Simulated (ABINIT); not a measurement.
# Phonon branches of W

Tungsten (W), cubic, space group Im3̄m (No. 229); a = 3.155 Å. The plot shows phonons computed with PBEsol in ABINIT from force constants that density-functional perturbation theory gave on 4 × 4 × 4 wavevectors, at the computed lattice constants. The density of states beside it is slightly smoothed.

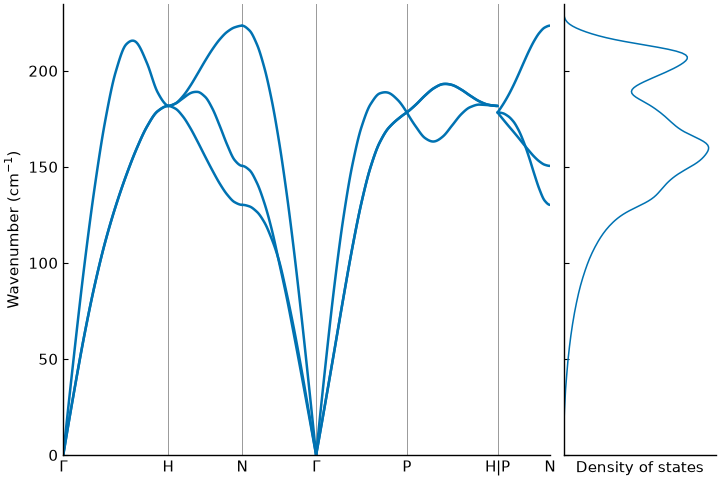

There is one atom in the primitive cell, so all three branches are acoustic. Half of the modes lie below 162 cm⁻¹. The slopes of the acoustic branches next to Γ give speeds of sound towards H of 3.0 km/s for the two transverse waves and 4.8 km/s for the longitudinal one. Along Γ–H, for example, the two lowest branches coincide: they are the transverse acoustic pair, which reaches 182 cm⁻¹ at H.

Wall times in the study that this comes from, which may hold more runs than are used here (ABINIT, PBEsol, W, 1 atom, k-mesh 12×12×12, cutoff 31 Ha), on shared hosts:

| run | q-mesh | hardware | wall time |
| --- | --- | --- | --- |
| single point | – | 8 MPI ranks of Arm Neoverse V1 | 5.5 s |
| phonons by linear response | 4×4×4 | 8 MPI ranks of Arm Neoverse V1 | 13 min |
| phonon dispersion | 4×4×4 | 1 thread of Arm Neoverse V1 | 0.52 s |

Each time is that of one step. Some steps read the files of earlier runs, which need not all be listed here.
